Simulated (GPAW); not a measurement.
**How the form of the self-energy moves the gap of AlN (F-43m)**

How much does the gap of AlN (F-43m) depend on the approximation to the self-energy?

Method: LDA and many-body steps on it, plane waves, in GPAW 26.7.0.

### 1. Set-up

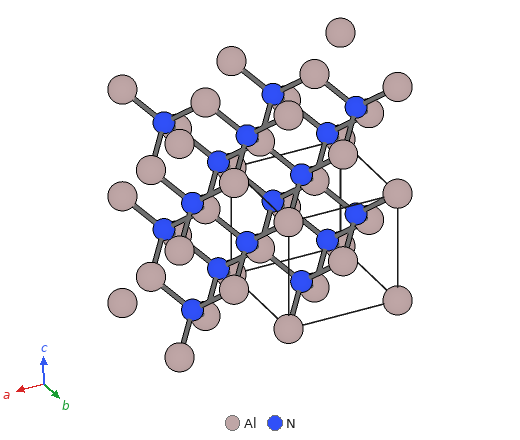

The starting structure, seen from a free direction (aluminium light grey, nitrogen blue). 2×1×2 cells are drawn. This picture shows the conventional cell, with its axes. Bonds to atoms that aren't drawn are left out. Some periodic images of atoms are drawn too.

As a file:

```xyz
2
Lattice="0.0000 2.1840 2.1840 2.1840 0.0000 2.1840 2.1840 2.1840 0.0000" Properties=species:S:1:pos:R:3 pbc="T T T"
Al    0.0000    0.0000    0.0000
N     3.2760    3.2760    3.2760
```

The cell and positions are those that the Materials Project relaxed with its own functionals (PBE, PBE+U or r2SCAN), kept fixed. This is not the form that AlN usually takes at ambient conditions.

### 2. Empty states on the mesh, 6×6×6 mesh, 119 bands

This step: GPAW 26.7.0; DFT, LDA, plane waves, PAW.

The sums over transitions need many empty states on a uniform mesh; this step solves for them.

Input file run.py:

```python
import json
import numpy as np
from gpaw.mpi import world
from gpaw import GPAW

calc = GPAW('gs.gpw').fixed_density(kpts={'size': (6, 6, 6), 'gamma': True},
    parallel={'domain': 1, 'band': 1},
    txt='nscf.txt')
calc.diagonalize_full_hamiltonian(nbands=119)
calc.write('full.gpw', mode='all')
res = {}
kpts = calc.get_ibz_k_points()
res['kpts'] = kpts
res['eigenvalues'] = [calc.get_eigenvalues(kpt=k) for k in range(len(kpts))]
res['n_electrons'] = calc.get_number_of_electrons()

if world.rank == 0:
    with open('result.json', 'w') as f:
        json.dump(res, f, default=lambda x: x.tolist())
```

Launch:

```bash
> mpirun -n 8 gpaw python run.py
```

Numbers of over 12 decimals in the logs are rounded to 6 here.

Log:

```text
Diagonalizing LCAO Hamiltonian
Converting LCAO to pw mode
convergence criteria:
- Maximum integral of absolute [eigenst]ate change: 4e-08 eV^2 / valence electron
maximum number of iterations: 100

SCF iterations
|iter     |     time |      energy | eigst |  dens |
|iter:   1|  |             | +1.24 |       |
|iter:   2|  |             | -0.15 |       |
|iter:   3|  |             | -2.00 |       |
|iter:   4|  |             | -3.90 |       |
|iter:   5|  |             | -5.59 |       |
|iter:   6|  |             | -7.25 |       |
|iter:   7|  |             | -8.07c|       |
SCF steps: 7
  __  _  _
 | _ |_)|_||  |
 |__||  | ||/\| - 26.7.0

Input parameters:
  mode=PW(ecut=600.0),
  convergence={'density': 1e-06, 'bands': -3},
  gpts=array([18, 18, 18]),
  kpts=MonkhorstPack(size=(6, 6, 6), gamma=True),
  maxiter=100,
  nbands=11,
  occupations=Occupations(name='fermi-dirac', width=0.001, fixmagmom=False),
  parallel={'domain': 1, 'band': 1},
  xc=XC(name='LDA')
Matrix size: 725x725
# Writing to full.gpw (mode='all')
  [... matrices ...]

timing:  # [seconds]
  Total: 0.861  # ━━━━━━━━━━━━━━━━━━━━━━━━━━━━━━━━━━━━━━━━━━━━━━━━━━━━━━━━━━━
```

Elapsed: 4.5 s, on 8 MPI ranks of Intel Xeon Platinum 8488C (Sapphire Rapids), shared host; peak memory 1.6 GiB.

This step gave:

* gap: 3.236 eV
* k of the valence top: 0, 0, 0
* k of the conduction bottom: 0.5, 0.5, 0
* least direct gap: 4.250 eV
* k points computed: 16
* lowest point of the top converged band, above the valence top: 165.0854 eV

On this mesh the gap is 3.236 eV.

### 3. G0W0, Godby-Needs plasmon pole

Now the one-shot GW correction: screening in the RPA, then the self-energy of the levels asked for.

This step: G0W0 with a vertex from the rALDA kernel on LDA, plane waves, PAW.

Input file run.py:

```python
import json
import numpy as np
from gpaw.mpi import world
from gpaw.response.g0w0 import G0W0

gw = G0W0('full.gpw',
    filename='gw',
    kpts=[0, 12],
    bands=(2, 6),
    ecut=175,
    nbands=109,
    integrate_gamma='WS',
    ppa=True,
    xc='rALDA',
    fxc_mode=None,
    fxc_modes=['GWP', 'GWS', 'GWG'],
    do_GW_too=True)
gw.calculate()
res = {mode: {k: v for k, v in r.items() if k != 'sigma_eskwn'}
       for mode, r in gw.all_results.items()}

if world.rank == 0:
    with open('result.json', 'w') as f:
        json.dump(res, f, default=lambda x: x.tolist())
```

Launch:

```bash
> mpirun -n 8 gpaw python run.py
```

Log:

```text
Using integrator: PointIntegrator
FrequencyGridDescriptor(from 0.000+0.000j to 0.000+27.211j eV, 2 points)
Nonperiodic BCs:  [False False False]
Using integrator: PointIntegrator
FrequencyGridDescriptor(from 0.000+0.000j to 0.000+27.211j eV, 2 points)
Nonperiodic BCs:  [False False False]
  ___  _ _ _
 |   || | | |
 | | || | | |
 |__ ||_____|
 |___|

BZ k-points: Symmetries present (total): 24

  [... matrices ...]
216 k-points: 6 x 6 x 6 Monkhorst-Pack grid + [1/12,1/12,1/12]
16 k-points in the irreducible part of the Brillouin zone
       k-points in crystal coordinates                weights
   0:     0.00000000    0.00000000    0.00000000          1/216
   1:     0.16666667    0.16666667    0.00000000          6/216
   2:     0.16666667    0.16666667    0.16666667          8/216
   3:     0.33333333    0.16666667    0.16666667         12/216
   4:     0.33333333    0.33333333   -0.33333333         12/216
   5:     0.33333333    0.33333333    0.00000000          6/216
   6:     0.33333333    0.33333333    0.16666667         24/216
   7:     0.33333333    0.33333333    0.33333333          8/216
   8:     0.50000000    0.33333333   -0.33333333         24/216
   9:     0.50000000    0.33333333   -0.16666667         12/216
          ...
  15:     0.50000000    0.50000000    0.50000000          4/216

Distributing spins, k-points and bands (1 x 2 x 4) over 8 processes
Number of blocks: 1

Quasi particle states:
k-points (IBZ indices): [0, 12]
Band range: (2, 6)
  [... matrices ...]
Computational parameters:
Plane wave cut-off: 175 eV
Number of bands: 109
Coulomb cutoff: None
Broadening: 0.1 eV

fxc modes: GW, GWG, GWP, GWS
Kernel: rALDA
Using Godby-Needs plasmon-pole approximation:
  Fitting energy: i*E0, E0 = 1.000 Hartree
Summing all q:

Calculating screened Coulomb potential
No Coulomb truncation
FrequencyGridDescriptor(from 0.000+0.000j to 0.000+27.211j eV, 2 points)
Removing empty qpoint cache files...

Calculating chi0 body with:
    Ground state adapter containing:
    Number of spins: 1
    Number of kpoints: 216
    Number of irreducible kpoints: 16
    Number of completely occupied states: 4
    Number of partially occupied states: 4
    Occupied states memory: 0.35595703125 M / cpu

    Linear response parametrization:
    q_c: [1.3877787807814457e-17, 1.3877787807814457e-17, 1.3877787807814457e-17]
    Number of frequency points: 2
    Planewave cutoff: 175.0
    Number of bands: 109
    Number of planewaves: 113
    Broadening (eta): 1e-06
    comm.size: 8
    kncomm.size: 8
    blockcomm.size: 1

    Memory estimate of potentially large arrays:
        chi0_wGG: 0.389679 M / cpu
Integrating chi0 body.

Symmetries of q_c:
    Direct symmetries (Uq -> q): 24
    Indirect symmetries (TUq -> q): 24
In total 48 allowed symmetries.

  [... matrices ...]
16 groups of equivalent kpoints. 92.592593% reduction.

Integral kind: response function
Integrating chi0 head and wings.

Symmetries of q_c:
    Direct symmetries (Uq -> q): 24
    Indirect symmetries (TUq -> q): 24
In total 48 allowed symmetries.

  [... matrices ...]
16 groups of equivalent kpoints. 92.592593% reduction.

Integral kind: response function wings
Calculating rALDA kernel at 175.0 eV cutoff
q point 0 complete
q point 1 complete
q point 2 complete
q point 3 complete
q point 4 complete
q point 5 complete
q point 6 complete
q point 7 complete
q point 8 complete
q point 9 complete
q point 10 complete
[... the further q-points ...]

Results:
f:      Occupation numbers
eps:     KS-eigenvalues [eV]
vxc:     KS vxc [eV]
exx:     Exact exchange [eV]
sigma:   Self-energies [eV]
dsigma:  Self-energy derivatives
Z:       Renormalization factors
qp:      QP-energies [eV]

k-point 0 (0): (0.000, 0.000, 0.000)                GWP
band       f     eps     vxc     exx   sigma  dsigma       Z      qp
                                                                  GWP
   2   1.000   5.693 -17.874 -21.641   2.886  -0.285   0.778   5.007
   3   1.000   5.693 -17.874 -21.641   2.886  -0.285   0.778   5.007
   4   0.000   9.943 -14.773  -9.994  -3.908  -0.236   0.809  10.647
   5   0.000  18.050 -13.461  -6.747  -5.243  -0.227   0.815  19.249
                                                                  GWS
   2   1.000   5.693 -17.874 -21.641   3.086  -0.245   0.804   5.146
   3   1.000   5.693 -17.874 -21.641   3.086  -0.245   0.804   5.146
[...]
GWG
[...]
GW
[...]
k-point 1 (12): (0.500, 0.500, 0.000)                GWP
band       f     eps     vxc     exx   sigma  dsigma       Z      qp
                                                                  GWP
[...]
GWS
[...]
GWG
[...]
GW
[...]
3   1.000   3.908 -16.755 -21.127   3.141  -0.271   0.787   2.939
   4   0.000   8.928 -10.624  -5.987  -3.757  -0.193   0.838   9.666
   5   0.000  14.109 -11.807  -6.115  -4.345  -0.190   0.841  15.242
```

Run time: 96 s. Hardware: 8 MPI ranks; peak memory 3 GiB; 13 min of CPU time.

Numbers from this step:

```yaml
gap_with_the_vertex_in_the_polarisability: 4.508 eV
gap_with_the_vertex_in_the_self_energy: 5.088 eV
gap_with_the_vertex_in_both: 4.902 eV
g0w0_gap_on_the_points_computed: 4.722 eV
least_direct_g0w0_gap_on_the_computed_points: 5.828 eV
z_at_the_valence_top: 0.7895
z_at_the_conduction_bottom: 0.8384
starting_gap_on_the_mesh: 3.236 eV
k_of_the_valence_top: 0, 0, 0
k_of_the_conduction_bottom: 0.5, 0.5, 0
```

The gap on the mesh goes from 3.24 eV to 4.72 eV, a correction of +1.49 eV.

### 4. G0W0 with rALDA vertex

run.py, as its differences from that of step 3:

```diff
@@ -9,4 +9,4 @@
     bands=(2, 6),
-    ecut=175,
-    nbands=109,
+    ecut=105,
+    nbands=50,
     integrate_gamma='WS',
@@ -14,5 +14,3 @@
     xc='rALDA',
-    fxc_mode=None,
-    fxc_modes=['GWP', 'GWS', 'GWG'],
-    do_GW_too=True)
+    fxc_mode='GWG')
 gw.calculate()
```

Launch:

```bash
> mpirun -n 8 gpaw python run.py
```

Log:

```text
Using integrator: PointIntegrator
FrequencyGridDescriptor(from 0.000+0.000j to 0.000+27.211j eV, 2 points)
Nonperiodic BCs:  [False False False]
Using integrator: PointIntegrator
FrequencyGridDescriptor(from 0.000+0.000j to 0.000+27.211j eV, 2 points)
Nonperiodic BCs:  [False False False]
  ___  _ _ _
 |   || | | |
 | | || | | |
 |__ ||_____|
 |___|

BZ k-points: Symmetries present (total): 24

  [... matrices ...]
216 k-points: 6 x 6 x 6 Monkhorst-Pack grid + [1/12,1/12,1/12]
16 k-points in the irreducible part of the Brillouin zone
       k-points in crystal coordinates                weights
   0:     0.00000000    0.00000000    0.00000000          1/216
   1:     0.16666667    0.16666667    0.00000000          6/216
   2:     0.16666667    0.16666667    0.16666667          8/216
[...]
9:     0.50000000    0.33333333   -0.16666667         12/216
          ...
  15:     0.50000000    0.50000000    0.50000000          4/216

Distributing spins, k-points and bands (1 x 2 x 4) over 8 processes
Number of blocks: 1

Quasi particle states:
k-points (IBZ indices): [0, 12]
Band range: (2, 6)
  [... matrices ...]
Computational parameters:
Plane wave cut-off: 105 eV
Number of bands: 50
Coulomb cutoff: None
Broadening: 0.1 eV

fxc modes: GWG
Kernel: rALDA
Using Godby-Needs plasmon-pole approximation:
  Fitting energy: i*E0, E0 = 1.000 Hartree
Summing all q:

Calculating screened Coulomb potential
No Coulomb truncation
FrequencyGridDescriptor(from 0.000+0.000j to 0.000+27.211j eV, 2 points)
Removing empty qpoint cache files...

Calculating chi0 body with:
    Ground state adapter containing:
    Number of spins: 1
    Number of kpoints: 216
    Number of irreducible kpoints: 16
    Number of completely occupied states: 4
[...]
Linear response parametrization:
    q_c: [1.3877787807814457e-17, 1.3877787807814457e-17, 1.3877787807814457e-17]
    Number of frequency points: 2
    Planewave cutoff: 105.0
    Number of bands: 50
    Number of planewaves: 59
    Broadening (eta): 1e-06
    comm.size: 8
    kncomm.size: 8
    blockcomm.size: 1

    Memory estimate of potentially large arrays:
        chi0_wGG: 0.106232 M / cpu
Integrating chi0 body.

Symmetries of q_c:
    Direct symmetries (Uq -> q): 24
    Indirect symmetries (TUq -> q): 24
In total 48 allowed symmetries.

  [... matrices ...]
16 groups of equivalent kpoints. 92.592593% reduction.

Integral kind: response function
Integrating chi0 head and wings.

Symmetries of q_c:
    Direct symmetries (Uq -> q): 24
    Indirect symmetries (TUq -> q): 24
In total 48 allowed symmetries.

  [... matrices ...]
16 groups of equivalent kpoints. 92.592593% reduction.

Integral kind: response function wings
Calculating rALDA kernel at 105.0 eV cutoff
q point 0 complete
q point 1 complete
q point 2 complete
[...]
q point 9 complete
q point 10 complete
[... the further q-points ...]

Results:
f:      Occupation numbers
eps:     KS-eigenvalues [eV]
vxc:     KS vxc [eV]
exx:     Exact exchange [eV]
sigma:   Self-energies [eV]
dsigma:  Self-energy derivatives
Z:       Renormalization factors
qp:      QP-energies [eV]

k-point 0 (0): (0.000, 0.000, 0.000)                GWG
band       f     eps     vxc     exx   sigma  dsigma       Z      qp
                                                                  GWG
   2   1.000   5.693 -17.874 -21.641   3.374  -0.256   0.796   5.379
   3   1.000   5.693 -17.874 -21.641   3.374  -0.256   0.796   5.379
   4   0.000   9.943 -14.773  -9.994  -3.306  -0.204   0.831  11.167
[...]
k-point 1 (12): (0.500, 0.500, 0.000)                GWG
band       f     eps     vxc     exx   sigma  dsigma       Z      qp
                                                                  GWG
[...]
4   0.000   8.928 -10.624  -5.987  -3.212  -0.177   0.850  10.139
   5   0.000  14.109 -11.807  -6.115  -3.805  -0.177   0.849  15.712
```

Wall time 24 s (8 MPI ranks); peak memory 2.5 GiB; 3.2 min of CPU time.

This step gave:

```
quasiparticle gap on the points computed              : 4.759 eV
least direct quasiparticle gap on the computed points : 5.787 eV
Z at the valence top                                  : 0.7963
Z at the conduction bottom                            : 0.8496
starting gap on the mesh                              : 3.236 eV
k of the valence top                                  : 0, 0, 0
k of the conduction bottom                            : 0.5, 0.5, 0
```

Against G0W0 in GPAW (6×6×6 mesh, 109 bands, screening to 175 eV, Godby-Needs plasmon pole), the gap moves by +0.037 eV.

### 5. The runs together

Times are wall times on 8 MPI ranks of Intel Xeon Platinum 8488C (Sapphire Rapids), shared host, good to a factor of about two.

```
                           run   mesh  bands  screening cutoff (eV)  DFT gap (eV)  gap on the mesh (eV)  direct (eV)  time
G0W0, Godby-Needs plasmon pole  6×6×6    109                    175         3.236                 4.722        5.828  96 s
        G0W0 with rALDA vertex  6×6×6     50                    105         3.236                 4.759        5.787  24 s
```

### 6. Outcome

```
G0W0, Godby-Needs plasmon pole : 4.722 eV
G0W0 with rALDA vertex         : 4.759 eV
known limits                   : not at the basis limit
```

**Reading.** G0W0 with rALDA vertex: +0.037 eV against G0W0, Godby-Needs plasmon pole, at other bands or cutoff, so not like for like. With the rALDA kernel as a vertex the gap is 4.51 eV (in the polarisability), 5.09 eV (in the self-energy) and 4.90 eV (in both), against 4.72 eV without. Bands and cutoff are finite, so the gap is not at the basis limit. The miss can reach some tenths of an eV and take either sign; the mesh is an error of its own. These stock PAW sets were not made for GW. In the G0W0 runs levels were corrected at 2 k points alone, so a gap called «on the mesh» is the least over those, and an edge elsewhere would be missed.

[Paths, hosts, dates, memory and timing lines, banners, echoed tables and standing remarks are left out of the program output.]

[Logs are printed without paths, hosts, clocks, repeated set-up lines and the standing remarks that a program may print on its own settings, such as how far it seeks lower states.]

[Runs of the session that timed out or met a known fault of the program may be left out.]

[Hosts, paths, dates, database ids (printed as entryN), source tags and the programs' standing remarks are cut or masked in the printed files.]
